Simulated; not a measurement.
**GaH4+ (singlet): inputs that go wrong at distance H3–H5 = 1.227 Å**

3 inputs are run for GaH4+ (singlet) as typed; the log has to tell whether the result can be used and what must change.

Method: the settings change from run to run; program: unnamed code, Gaussian basis.

45 further runs of the same task are left out: 24 for a known fault of the program, 16 that didn't finish, 5 set aside as unsound or not needed.

## 1. The geometry

The geometry derives from a PBE0/def2-TZVP stationary point (not a proven minimum). One bond is set to the value named and the two fragments are kept rigid. No spin-orbit coupling is included. The filled d shell of Ga may be among the frozen orbitals whatever the setting's name suggests; the logs give the count.

5 atoms, charge 1, spin multiplicity 1.

Atoms are counted from 1 here; the program's logs count them from 0.

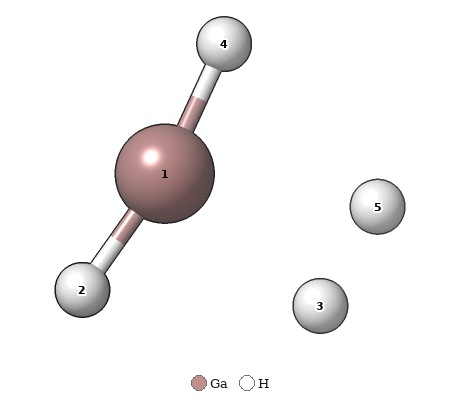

The structure; gallium pink, hydrogen white; atoms are numbered from 1 in the order of the file.

As a file:

```xyz
5

Ga    0.0000    0.0063   -0.0552
H     0.0000    1.5270   -0.1979
H     0.0000    0.3888    2.1069
H     0.0000   -1.5144   -0.1979
H     0.0000   -0.8382    2.1069
```

## 2. Try 1

Contents of in.yaml:

```yaml
crystal:
  periodic: [false, false, false]
  atoms:
    - {symbol: Ga, position_ang: [0.000000, 0.006313, -0.055194]}
    - {symbol: H, position_ang: [0.000000, 1.526986, -0.197915]}
    - {symbol: H, position_ang: [0.000000, 0.388835, 2.106890]}
    - {symbol: H, position_ang: [0.000000, -1.514360, -0.197915]}
    - {symbol: H, position_ang: [0.000000, -0.838165, 2.106890]}
basis:
  gaussian: {orbitals: cc-pVDZ}
total_charge: 1
correlation: {method: fic_mrcisd_q, electrons: outside_noble_gas, active_space: {window: {electrons: 2, orbitals: 2}, states: [{multiplicity: 1, weights: [1, 1]}], root: 2}}
```

The run is started by

```
$ dft run in.yaml --threads 1 --pin off --events-out ev --progress --plain --max-ram 2393MiB
```

The program printed:

```text
Error: the active space averages no state 2, counted from zero
```

Run time: 0.03 s. Hardware: 1 thread of Arm Neoverse V1, shared host.

Diagnosis: The run was refused. The root asked for lies beyond the states averaged. Cure: average more states or name a lower root.

## 3. Try 2

Contents of in.yaml:

```yaml
crystal:
  periodic: [false, false, false]
  atoms:
    - {symbol: Ga, position_ang: [0.000000, 0.006313, -0.055194]}
    - {symbol: H, position_ang: [0.000000, 1.526986, -0.197915]}
    - {symbol: H, position_ang: [0.000000, 0.388835, 2.106890]}
    - {symbol: H, position_ang: [0.000000, -1.514360, -0.197915]}
    - {symbol: H, position_ang: [0.000000, -0.838165, 2.106890]}
basis:
  gaussian: {orbitals: STO-3G}
total_charge: 1
correlation: {method: fic_mrcisd_q, electrons: outside_noble_gas, active_space: {window: {electrons: 2, orbitals: 2}, places: [1, 2]}}
accuracy: high
```

The command is unchanged.

The program printed:

```text
Error: invalid value for `correlation.active_space`: name one of window, places and ras
```

Run time: 0.03 s. Hardware: 1 thread of Arm Neoverse V1, shared host.

Diagnosis: The run was refused. The active space is defined twice. Cure: keep one definition.

## 4. Try 3

Contents of in.yaml:

```yaml
crystal:
  periodic: [false, false, false]
  atoms:
    - {symbol: Ga, position_ang: [0.000000, 0.006313, -0.055194]}
    - {symbol: H, position_ang: [0.000000, 1.526986, -0.197915]}
    - {symbol: H, position_ang: [0.000000, 0.388835, 2.106890]}
    - {symbol: H, position_ang: [0.000000, -1.514360, -0.197915]}
    - {symbol: H, position_ang: [0.000000, -0.838165, 2.106890]}
basis:
  gaussian: {orbitals: def2-TZVPP}
total_charge: 1
magnetization: {spin_polarized: false}
correlation: {method: ccsdtq, electrons: all}
```

The command is unchanged.

The program printed:

```text
Functional definition: HF
  name "HF"
  cite "Fock, Z. Phys. 61, 126 (1930) doi:10.1007/BF01340294"
  parent pbe
  exchange = exact_x
  correlation = 0
1308 factors; integrals over basis functions are off by at most 2.7e-7 eV
mean field evaluation 1: about -52386.6536 eV, gradient 8.7e0 eV
mean field evaluation 2: about -52386.6871 eV, gradient 8.8e0 eV
mean field evaluation 4: about -52387.1211 eV, gradient 5.3e-1 eV
mean field evaluation 8: about -52387.1216 eV, gradient 8.5e-5 eV
mean field evaluation 16: about -52387.0813 eV, gradient 5.3e-1 eV
mean field -52387.12160603 eV, -1925.1912097553 hartree, gradient 9.2e-7 eV, S^2 0.000000; 0 other end points of the search recorded, 0 dependent functions left out
reference -52387.12160603 eV, -1925.1912097553 hartree; 17, 17 occupied and 87, 87 virtual orbitals, 1308 factors
Error: with its amplitudes the run needs 5372.62 GiB of memory by its plan, which may be too low or too high, and 2.33 GiB are given
refused for memory
```

Wall time 2.4 s (1 thread of Arm Neoverse V1, shared host).

**Diagnosis.** The run was refused for memory. The method is too large for the memory allowed. To mend it, freeze cores, shrink the basis or take a lower level.

## 5. How the runs ended

```tsv
try	level	ended	cause	time
1	MRCISD+Q(2,2)/cc-pVDZ	refused	the root asked for lies beyond the states averaged	0.03 s
2	MRCISD+Q(2,2)/STO-3G	refused	the active space is defined twice	0.03 s
3	CCSDTQ on RHF/def2-TZVPP	out of memory	the method is too large for the memory allowed	2.4 s
```

2 refused, 1 out of memory.
